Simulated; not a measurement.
# Fe on the Al site in AlN: how the atoms around it move

Fe on the Al site in AlN, a crystal with space group P6₃mc: charge state −1, in a supercell of 72 atoms whose total spin moment was set to 4 μB. The atoms were relaxed with r²SCAN.

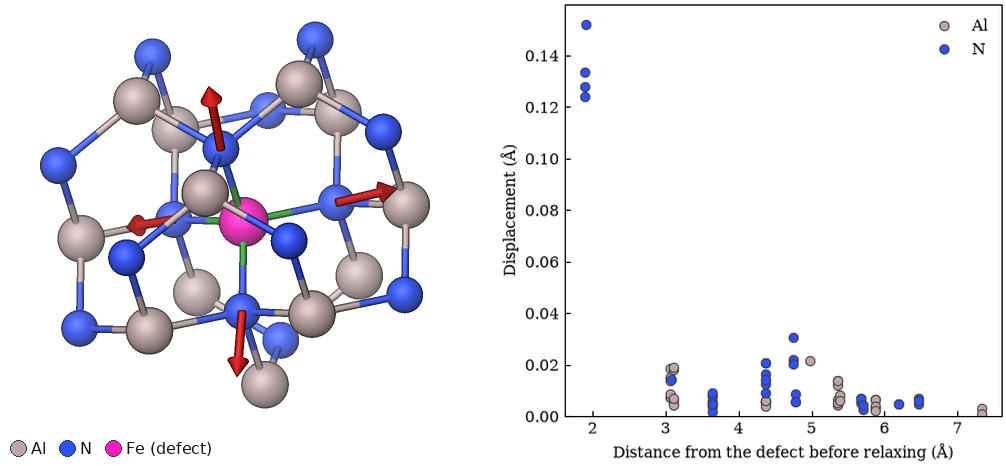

Left: the surroundings of the defect before relaxing, with arrows 10 times as long as the displacements. Right: how far each other atom moves.

The nearest neighbours of the Fe atom are four N. Their distance from it grows from 1.89 to 2.02 Å on average. They don't all do so alike: afterwards they lie between 2.00 and 2.06 Å away. The largest displacement of another atom is 0.15 Å; beyond 4.7 Å, half the shortest distance between a defect and its periodic image, no atom moves by more than 0.04 Å.

The run (relaxation of atoms, r2SCAN, spin-polarised, Al35FeN36, 72 atoms, charge -1, k-mesh 1×1×1, cutoff 500 eV) took 5.7 min on 4 threads of Arm Neoverse V1, shared host.
